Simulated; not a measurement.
# CHB (singlet): wB97M-V, B2PLYP, RKS PBE0 over a scan of the scale of all distances, 6-31G

Aim: run CHB (singlet) with these functionals over a scan of the scale of all distances, and hold them against the top wave-function level at the same points.

Computed with an electronic-structure code, Gaussian basis. Level: 6-31G, all electrons in the functionals, frozen cores in the correlation of double hybrids and RPA.

The runs, in order: wB97M-V, B2PLYP, RKS PBE0, at 0.892; 1.000; 1.117; 1.325; 1.479; 1.782; 2.011; 2.411.

18 further runs of the same task are left out: 2 for a mislabelled method, 1 for a known fault of the program, 14 that didn't finish, 1 set aside as unsound or not needed.

### Step 1. The system

The geometry derives from a PBE0/def2-TZVP stationary point (not a proven minimum). All distances are scaled together.

3 atoms, charge 0, spin multiplicity 1.

Atoms are counted from 1 here; the program's logs count them from 0.

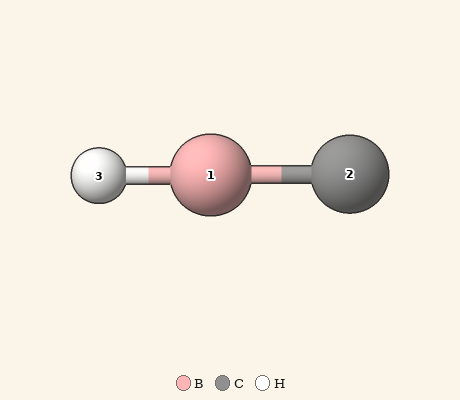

The geometry (boron pink, carbon grey, hydrogen white); atoms are numbered from 1 in the order of the file.

No dispersion term is added; wB97M-V holds VV10 nonlocal correlation.

The geometry shown and the zero of energy belong to the point 1.000. The yardstick, FCI, and other wave-function levels (R restricted, U unrestricted, valence and pair active spaces) come from earlier runs.

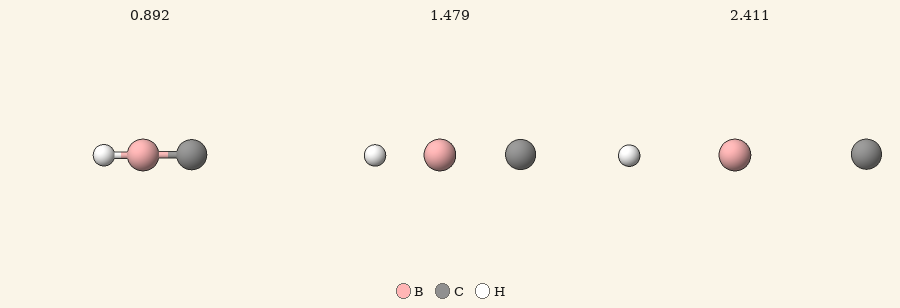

Three points of the scan; sticks are drawn by distance.

### Step 2. wB97M-V, 0.892

The input, in.yaml:

```yaml
crystal:
  periodic: [false, false, false]
  atoms:
    - {symbol: B, position_ang: [0.000000, 0.000000, 0.085341]}
    - {symbol: C, position_ang: [0.000000, 0.000000, -1.220687]}
    - {symbol: H, position_ang: [0.000000, 0.000000, 1.135346]}
basis:
  gaussian: {orbitals: 6-31G}
magnetization: {spin_polarized: true, initial_magnetization: 0}
hamiltonian: {xc: {name: wB97M-V}}
output: {forces: true, orbitals: {seedname: orbitals}}
```

Command:

```bash
$ dft run in.yaml --threads 1 --pin off --events-out ev --progress --plain --max-ram 2393MiB
```

The program printed, cut to the lines that bear on the results:

```text
Functional definition: wB97M-V
  name "wB97M-V"
  cite "Mardirossian & Head-Gordon, J. Chem. Phys. 144, 214110 (2016) doi:10.1063/1.4952647"
  cite "Becke, J. Chem. Phys. 107, 8554 (1997) doi:10.1063/1.475007"
  cite "Vydrov & Van Voorhis, J. Chem. Phys. 133, 244103 (2010) doi:10.1063/1.3521275"
  # Of w^i u^j: cxij and so on, Table III.
[...]
  gx(w, u) = 1 - cx + cx01*u + cx10*w
  gss(w, u) = css00 + css04*u^4 + css10*w + css20*w^2 + css43*w^4*u^3
  gos(w, u) = cos00 + cos10*w + (cos20 + cos21*u)*w^2 + (cos60 + cos61*u)*w^6
[...]
      + integral(e_c_pw_mod_opposite_spin*gos(b97_w_opposite, b97_u_opposite)) + vv10(b, c)
285 factors; integrals over basis functions are off by at most 1.6e-4 eV
91 factors; integrals over basis functions are off by at most 5.1e-6 eV
[...]
mean field -1720.60278405 eV, -63.2309860473 hartree, gradient 1.9e-8 eV, S^2 1.005322; 8 other end points of the search recorded, 0 dependent functions left out
[...]
reference -1720.60280517 eV, -63.2309868234 hartree; 6, 6 occupied and 14, 14 virtual orbitals, 285 factors
Total energy: -1720.60280517 eV, -63.2309868234 hartree
Atom 0 at     0.000000     0.000000     0.085341 Å, force     0.000000    -0.000000    -0.279050 eV/Å
Atom 1 at     0.000000     0.000000    -1.220687 Å, force    -0.000000    -0.000000    -4.190606 eV/Å
Atom 2 at     0.000000     0.000000     1.135346 Å, force    -0.000000     0.000000     4.469655 eV/Å
Dipole moment:     0.000000    -0.000000     0.116489 e Å
```

Run time: 24 s. Hardware: 1 thread of Arm Neoverse V1, shared host.

From the report: ⟨S²⟩ of the determinant 1.005 (pure singlet: 0.00). The determinant is far from a pure spin state, so its energy mixes those of several spin states (harmless only where they are near-degenerate, as at dissociation).

### Step 3. wB97M-V, 1.000

The input, in.yaml:

```yaml
crystal:
  periodic: [false, false, false]
  atoms:
    - {symbol: B, position_ang: [0.000000, 0.000000, 0.095674]}
    - {symbol: C, position_ang: [0.000000, 0.000000, -1.368483]}
    - {symbol: H, position_ang: [0.000000, 0.000000, 1.272810]}
basis:
  gaussian: {orbitals: 6-31G}
magnetization: {spin_polarized: true, initial_magnetization: 0}
hamiltonian: {xc: {name: wB97M-V}}
output: {forces: true, orbitals: {seedname: orbitals}}
```

The command is unchanged.

The program printed:

```text
Functional definition: wB97M-V
  name "wB97M-V"
  cite "Mardirossian & Head-Gordon, J. Chem. Phys. 144, 214110 (2016) doi:10.1063/1.4952647"
  cite "Becke, J. Chem. Phys. 107, 8554 (1997) doi:10.1063/1.475007"
  cite "Vydrov & Van Voorhis, J. Chem. Phys. 133, 244103 (2010) doi:10.1063/1.3521275"
  # Of w^i u^j: cxij and so on, Table III.
  parameter omega = 0.3/bohr
  parameter cx = 0.15
  parameter cx01 = 1.007
  parameter cx10 = 0.259
  parameter css00 = 0.443
  parameter css04 = -1.437
  parameter css10 = -4.535
  parameter css20 = -3.390
  parameter css43 = 4.278
  parameter cos00 = 1.000
  parameter cos10 = 1.358
  parameter cos20 = 2.924
  parameter cos21 = -8.812
  parameter cos60 = -1.390
  parameter cos61 = 9.142
  parameter b = 6.0
  parameter c = 0.01
  gx(w, u) = 1 - cx + cx01*u + cx10*w
  gss(w, u) = css00 + css04*u^4 + css10*w + css20*w^2 + css43*w^4*u^3
  gos(w, u) = cos00 + cos10*w + (cos20 + cos21*u)*w^2 + (cos60 + cos61*u)*w^6
  exchange = spin_sum(e_x_unif_sr(omega)*gx(b97_w, b97_u_x)) + cx*exact_x_sr(omega) + exact_x_lr(omega)
  correlation = spin_sum(e_c_pw_mod_same_spin*gss(b97_w, b97_u_same))
      + integral(e_c_pw_mod_opposite_spin*gos(b97_w_opposite, b97_u_opposite)) + vv10(b, c)
285 factors; integrals over basis functions are off by at most 2.2e-4 eV
91 factors; integrals over basis functions are off by at most 7.7e-6 eV
mean field evaluation 1: about -1719.8824 eV, gradient 1.1e1 eV
mean field evaluation 2: about -1720.2572 eV, gradient 1.0e1 eV
mean field evaluation 4: about -1720.8746 eV, gradient 2.9e-1 eV
mean field evaluation 8: about -1720.8717 eV, gradient 1.2e-3 eV
mean field evaluation 16: about -1720.9515 eV, gradient 6.7e-1 eV
mean field evaluation 32: about -1719.9204 eV, gradient 7.9e0 eV
mean field evaluation 64: about -1720.9777 eV, gradient 7.1e-1 eV
mean field -1721.42731988 eV, -63.2612871804 hartree, gradient 2.0e-5 eV, S^2 1.000000; 7 other end points of the search recorded, 0 dependent functions left out
the calculation of the forces begins
reference -1721.42734153 eV, -63.2612879760 hartree; 6, 6 occupied and 14, 14 virtual orbitals, 285 factors
Total energy: -1721.42734153 eV, -63.2612879760 hartree
Atom 0 at     0.000000     0.000000     0.095674 Å, force     0.000000     0.000000     0.298241 eV/Å
Atom 1 at     0.000000     0.000000    -1.368483 Å, force    -0.000000     0.000000    -0.165731 eV/Å
Atom 2 at     0.000000     0.000000     1.272810 Å, force    -0.000000    -0.000000    -0.132510 eV/Å
Dipole moment:    -0.000000     0.000000     0.543559 e Å
```

Run time: 4.8 s. Hardware: 1 thread of Arm Neoverse V1, shared host.

From the report: ⟨S²⟩ of the determinant 1.000 (pure singlet: 0.00). The determinant is far from a pure spin state, so its energy mixes those of several spin states (harmless only where they are near-degenerate, as at dissociation).

### Step 4. wB97M-V, 1.117

The input, in.yaml:

```yaml
crystal:
  periodic: [false, false, false]
  atoms:
    - {symbol: B, position_ang: [0.000000, 0.000000, 0.106867]}
    - {symbol: C, position_ang: [0.000000, 0.000000, -1.528596]}
    - {symbol: H, position_ang: [0.000000, 0.000000, 1.421728]}
basis:
  gaussian: {orbitals: 6-31G}
magnetization: {spin_polarized: true, initial_magnetization: 0}
hamiltonian: {xc: {name: wB97M-V}}
output: {forces: true, orbitals: {seedname: orbitals}}
```

The command is unchanged.

The program printed:

```text
Functional definition: wB97M-V
  name "wB97M-V"
  cite "Mardirossian & Head-Gordon, J. Chem. Phys. 144, 214110 (2016) doi:10.1063/1.4952647"
  cite "Becke, J. Chem. Phys. 107, 8554 (1997) doi:10.1063/1.475007"
  cite "Vydrov & Van Voorhis, J. Chem. Phys. 133, 244103 (2010) doi:10.1063/1.3521275"
  # Of w^i u^j: cxij and so on, Table III.
  parameter omega = 0.3/bohr
  parameter cx = 0.15
  parameter cx01 = 1.007
  parameter cx10 = 0.259
  parameter css00 = 0.443
  parameter css04 = -1.437
  parameter css10 = -4.535
  parameter css20 = -3.390
  parameter css43 = 4.278
  parameter cos00 = 1.000
  parameter cos10 = 1.358
  parameter cos20 = 2.924
  parameter cos21 = -8.812
  parameter cos60 = -1.390
  parameter cos61 = 9.142
  parameter b = 6.0
  parameter c = 0.01
  gx(w, u) = 1 - cx + cx01*u + cx10*w
  gss(w, u) = css00 + css04*u^4 + css10*w + css20*w^2 + css43*w^4*u^3
  gos(w, u) = cos00 + cos10*w + (cos20 + cos21*u)*w^2 + (cos60 + cos61*u)*w^6
  exchange = spin_sum(e_x_unif_sr(omega)*gx(b97_w, b97_u_x)) + cx*exact_x_sr(omega) + exact_x_lr(omega)
  correlation = spin_sum(e_c_pw_mod_same_spin*gss(b97_w, b97_u_same))
      + integral(e_c_pw_mod_opposite_spin*gos(b97_w_opposite, b97_u_opposite)) + vv10(b, c)
285 factors; integrals over basis functions are off by at most 2.8e-4 eV
91 factors; integrals over basis functions are off by at most 9.3e-6 eV
mean field evaluation 1: about -1719.1945 eV, gradient 1.1e1 eV
mean field evaluation 2: about -1719.2130 eV, gradient 1.3e1 eV
mean field evaluation 4: about -1720.3128 eV, gradient 3.7e-1 eV
mean field evaluation 8: about -1720.3131 eV, gradient 2.9e-3 eV
mean field evaluation 16: about -1720.3234 eV, gradient 3.7e-1 eV
mean field evaluation 32: about -1720.0863 eV, gradient 1.9e0 eV
mean field evaluation 64: about -1720.8237 eV, gradient 4.7e-5 eV
mean field -1720.82372768 eV, -63.2391055760 hartree, gradient 4.2e-5 eV, S^2 1.000000; 7 other end points of the search recorded, 0 dependent functions left out
the calculation of the forces begins
reference -1720.82374990 eV, -63.2391063927 hartree; 6, 6 occupied and 14, 14 virtual orbitals, 285 factors
Total energy: -1720.82374990 eV, -63.2391063927 hartree
Atom 0 at     0.000000     0.000000     0.106867 Å, force     0.000000    -0.000000    -1.433792 eV/Å
Atom 1 at     0.000000     0.000000    -1.528596 Å, force    -0.000000    -0.000000     4.053841 eV/Å
Atom 2 at     0.000000     0.000000     1.421728 Å, force     0.000000     0.000000    -2.620050 eV/Å
Dipole moment:     0.000000    -0.000000     0.516388 e Å
```

Wall time 5.5 s (1 thread of Arm Neoverse V1, shared host).

From the report: ⟨S²⟩ of the determinant 1.000 (pure singlet: 0.00). The determinant is far from a pure spin state, so its energy mixes those of several spin states (harmless only where they are near-degenerate, as at dissociation).

From 1.000: +0.604 eV.

### Step 5. wB97M-V, 1.325

The input, in.yaml:

```yaml
crystal:
  periodic: [false, false, false]
  atoms:
    - {symbol: B, position_ang: [0.000000, 0.000000, 0.126768]}
    - {symbol: C, position_ang: [0.000000, 0.000000, -1.813240]}
    - {symbol: H, position_ang: [0.000000, 0.000000, 1.686473]}
basis:
  gaussian: {orbitals: 6-31G}
magnetization: {spin_polarized: true, initial_magnetization: 0}
hamiltonian: {xc: {name: wB97M-V}}
output: {forces: true, orbitals: {seedname: orbitals}}
```

Launched as before.

The program printed:

```text
Functional definition: wB97M-V
  name "wB97M-V"
  cite "Mardirossian & Head-Gordon, J. Chem. Phys. 144, 214110 (2016) doi:10.1063/1.4952647"
  cite "Becke, J. Chem. Phys. 107, 8554 (1997) doi:10.1063/1.475007"
  cite "Vydrov & Van Voorhis, J. Chem. Phys. 133, 244103 (2010) doi:10.1063/1.3521275"
  # Of w^i u^j: cxij and so on, Table III.
  parameter omega = 0.3/bohr
  parameter cx = 0.15
  parameter cx01 = 1.007
  parameter cx10 = 0.259
  parameter css00 = 0.443
  parameter css04 = -1.437
  parameter css10 = -4.535
  parameter css20 = -3.390
  parameter css43 = 4.278
  parameter cos00 = 1.000
  parameter cos10 = 1.358
  parameter cos20 = 2.924
  parameter cos21 = -8.812
  parameter cos60 = -1.390
  parameter cos61 = 9.142
  parameter b = 6.0
  parameter c = 0.01
  gx(w, u) = 1 - cx + cx01*u + cx10*w
  gss(w, u) = css00 + css04*u^4 + css10*w + css20*w^2 + css43*w^4*u^3
  gos(w, u) = cos00 + cos10*w + (cos20 + cos21*u)*w^2 + (cos60 + cos61*u)*w^6
  exchange = spin_sum(e_x_unif_sr(omega)*gx(b97_w, b97_u_x)) + cx*exact_x_sr(omega) + exact_x_lr(omega)
  correlation = spin_sum(e_c_pw_mod_same_spin*gss(b97_w, b97_u_same))
      + integral(e_c_pw_mod_opposite_spin*gos(b97_w_opposite, b97_u_opposite)) + vv10(b, c)
285 factors; integrals over basis functions are off by at most 3.0e-4 eV
91 factors; integrals over basis functions are off by at most 9.7e-6 eV
mean field evaluation 1: about -1716.6604 eV, gradient 1.2e1 eV
mean field evaluation 2: about -1715.5369 eV, gradient 1.8e1 eV
mean field evaluation 4: about -1717.9261 eV, gradient 4.0e-1 eV
mean field evaluation 8: about -1717.9306 eV, gradient 7.9e-3 eV
mean field evaluation 16: about -1718.0157 eV, gradient 5.6e-1 eV
mean field evaluation 32: about -1718.4382 eV, gradient 6.2e-6 eV
mean field evaluation 64: about -1717.9336 eV, gradient 1.7e-5 eV
mean field -1718.43819781 eV, -63.1514389704 hartree, gradient 5.6e-6 eV, S^2 1.000000; 8 other end points of the search recorded, 0 dependent functions left out
the calculation of the forces begins
reference -1718.43822095 eV, -63.1514398208 hartree; 6, 6 occupied and 14, 14 virtual orbitals, 285 factors
Total energy: -1718.43822095 eV, -63.1514398208 hartree
Atom 0 at     0.000000     0.000000     0.126768 Å, force     0.000000     0.000000    -1.274707 eV/Å
Atom 1 at     0.000000     0.000000    -1.813240 Å, force    -0.000000    -0.000000     5.160032 eV/Å
Atom 2 at     0.000000     0.000000     1.686473 Å, force    -0.000000     0.000000    -3.885325 eV/Å
Dipole moment:     0.000000     0.000000     0.451635 e Å
```

Run time: 7.5 s. Hardware: 1 thread of Arm Neoverse V1, shared host.

From the report: ⟨S²⟩ of the determinant 1.000 (pure singlet: 0.00). The determinant is far from a pure spin state, so its energy mixes those of several spin states (harmless only where they are near-degenerate, as at dissociation).

From 1.000: +2.989 eV.

### Step 6. wB97M-V, 1.479

The input, in.yaml:

```yaml
crystal:
  periodic: [false, false, false]
  atoms:
    - {symbol: B, position_ang: [0.000000, 0.000000, 0.141501]}
    - {symbol: C, position_ang: [0.000000, 0.000000, -2.023987]}
    - {symbol: H, position_ang: [0.000000, 0.000000, 1.882485]}
basis:
  gaussian: {orbitals: 6-31G}
magnetization: {spin_polarized: true, initial_magnetization: 0}
hamiltonian: {xc: {name: wB97M-V}}
output: {forces: true, orbitals: {seedname: orbitals}}
```

Same command.

The program printed:

```text
Functional definition: wB97M-V
  name "wB97M-V"
  cite "Mardirossian & Head-Gordon, J. Chem. Phys. 144, 214110 (2016) doi:10.1063/1.4952647"
  cite "Becke, J. Chem. Phys. 107, 8554 (1997) doi:10.1063/1.475007"
  cite "Vydrov & Van Voorhis, J. Chem. Phys. 133, 244103 (2010) doi:10.1063/1.3521275"
  # Of w^i u^j: cxij and so on, Table III.
  parameter omega = 0.3/bohr
  parameter cx = 0.15
  parameter cx01 = 1.007
  parameter cx10 = 0.259
  parameter css00 = 0.443
  parameter css04 = -1.437
  parameter css10 = -4.535
  parameter css20 = -3.390
  parameter css43 = 4.278
  parameter cos00 = 1.000
  parameter cos10 = 1.358
  parameter cos20 = 2.924
  parameter cos21 = -8.812
  parameter cos60 = -1.390
  parameter cos61 = 9.142
  parameter b = 6.0
  parameter c = 0.01
  gx(w, u) = 1 - cx + cx01*u + cx10*w
  gss(w, u) = css00 + css04*u^4 + css10*w + css20*w^2 + css43*w^4*u^3
  gos(w, u) = cos00 + cos10*w + (cos20 + cos21*u)*w^2 + (cos60 + cos61*u)*w^6
  exchange = spin_sum(e_x_unif_sr(omega)*gx(b97_w, b97_u_x)) + cx*exact_x_sr(omega) + exact_x_lr(omega)
  correlation = spin_sum(e_c_pw_mod_same_spin*gss(b97_w, b97_u_same))
      + integral(e_c_pw_mod_opposite_spin*gos(b97_w_opposite, b97_u_opposite)) + vv10(b, c)
285 factors; integrals over basis functions are off by at most 3.0e-4 eV
91 factors; integrals over basis functions are off by at most 1.1e-5 eV
mean field evaluation 1: about -1714.8699 eV, gradient 1.1e1 eV
mean field evaluation 2: about -1713.3334 eV, gradient 1.9e1 eV
mean field evaluation 4: about -1716.1205 eV, gradient 3.1e-1 eV
mean field evaluation 8: about -1716.1209 eV, gradient 3.3e-2 eV
mean field evaluation 16: about -1716.2215 eV, gradient 6.7e-1 eV
mean field evaluation 32: about -1716.1667 eV, gradient 5.3e-3 eV
mean field evaluation 64: about -1716.3037 eV, gradient 3.9e0 eV
mean field -1716.71848053 eV, -63.0882405257 hartree, gradient 1.2e-5 eV, S^2 1.000000; 9 other end points of the search recorded, 0 dependent functions left out
the calculation of the forces begins
reference -1716.71850419 eV, -63.0882413955 hartree; 6, 6 occupied and 14, 14 virtual orbitals, 285 factors
Total energy: -1716.71850419 eV, -63.0882413955 hartree
Atom 0 at     0.000000     0.000000     0.141501 Å, force    -0.000000     0.000000    -0.125840 eV/Å
Atom 1 at     0.000000     0.000000    -2.023987 Å, force     0.000000    -0.000000     3.796761 eV/Å
Atom 2 at     0.000000     0.000000     1.882485 Å, force     0.000000    -0.000000    -3.670921 eV/Å
Dipole moment:     0.000000     0.000000     0.363995 e Å
```

It took 7 s on 1 thread of Arm Neoverse V1, shared host.

From the report: ⟨S²⟩ of the determinant 1.000 (pure singlet: 0.00). The determinant is far from a pure spin state, so its energy mixes those of several spin states (harmless only where they are near-degenerate, as at dissociation).

From 1.000: +4.709 eV.

### Step 7. wB97M-V, 1.782

The input, in.yaml:

```yaml
crystal:
  periodic: [false, false, false]
  atoms:
    - {symbol: B, position_ang: [0.000000, 0.000000, 0.170490]}
    - {symbol: C, position_ang: [0.000000, 0.000000, -2.438637]}
    - {symbol: H, position_ang: [0.000000, 0.000000, 2.268147]}
basis:
  gaussian: {orbitals: 6-31G}
magnetization: {spin_polarized: true, initial_magnetization: 0}
hamiltonian: {xc: {name: wB97M-V}}
output: {forces: true, orbitals: {seedname: orbitals}}
```

Launched as before.

The program printed:

```text
Functional definition: wB97M-V
  name "wB97M-V"
  cite "Mardirossian & Head-Gordon, J. Chem. Phys. 144, 214110 (2016) doi:10.1063/1.4952647"
  cite "Becke, J. Chem. Phys. 107, 8554 (1997) doi:10.1063/1.475007"
  cite "Vydrov & Van Voorhis, J. Chem. Phys. 133, 244103 (2010) doi:10.1063/1.3521275"
  # Of w^i u^j: cxij and so on, Table III.
  parameter omega = 0.3/bohr
  parameter cx = 0.15
  parameter cx01 = 1.007
  parameter cx10 = 0.259
  parameter css00 = 0.443
  parameter css04 = -1.437
  parameter css10 = -4.535
  parameter css20 = -3.390
  parameter css43 = 4.278
  parameter cos00 = 1.000
  parameter cos10 = 1.358
  parameter cos20 = 2.924
  parameter cos21 = -8.812
  parameter cos60 = -1.390
  parameter cos61 = 9.142
  parameter b = 6.0
  parameter c = 0.01
  gx(w, u) = 1 - cx + cx01*u + cx10*w
  gss(w, u) = css00 + css04*u^4 + css10*w + css20*w^2 + css43*w^4*u^3
  gos(w, u) = cos00 + cos10*w + (cos20 + cos21*u)*w^2 + (cos60 + cos61*u)*w^6
  exchange = spin_sum(e_x_unif_sr(omega)*gx(b97_w, b97_u_x)) + cx*exact_x_sr(omega) + exact_x_lr(omega)
  correlation = spin_sum(e_c_pw_mod_same_spin*gss(b97_w, b97_u_same))
      + integral(e_c_pw_mod_opposite_spin*gos(b97_w_opposite, b97_u_opposite)) + vv10(b, c)
285 factors; integrals over basis functions are off by at most 1.8e-4 eV
91 factors; integrals over basis functions are off by at most 1.5e-5 eV
mean field evaluation 1: about -1712.4102 eV, gradient 9.2e0 eV
mean field evaluation 2: about -1712.8847 eV, gradient 9.2e0 eV
mean field evaluation 4: about -1713.6524 eV, gradient 5.4e-1 eV
mean field evaluation 8: about -1713.6617 eV, gradient 3.7e-2 eV
mean field evaluation 16: about -1713.8055 eV, gradient 9.0e-1 eV
mean field evaluation 32: about -1714.5128 eV, gradient 2.4e-7 eV
mean field -1714.51279911 eV, -63.0071832288 hartree, gradient 2.6e-7 eV, S^2 1.000000; 6 other end points of the search recorded, 0 dependent functions left out
the calculation of the forces begins
reference -1714.51282421 eV, -63.0071841511 hartree; 6, 6 occupied and 14, 14 virtual orbitals, 285 factors
Total energy: -1714.51282421 eV, -63.0071841511 hartree
Atom 0 at     0.000000     0.000000     0.170490 Å, force    -0.000000    -0.000000     1.836764 eV/Å
Atom 1 at     0.000000     0.000000    -2.438637 Å, force    -0.000000     0.000000     1.182767 eV/Å
Atom 2 at     0.000000     0.000000     2.268147 Å, force    -0.000000     0.000000    -3.019531 eV/Å
Dipole moment:     0.000000     0.000000     0.072880 e Å
```

Wall time 6.5 s (1 thread of Arm Neoverse V1, shared host).

From the report: ⟨S²⟩ of the determinant 1.000 (pure singlet: 0.00). The determinant is far from a pure spin state, so its energy mixes those of several spin states (harmless only where they are near-degenerate, as at dissociation).

From 1.000: +6.915 eV.

(Part 1 of 3 ends here.)
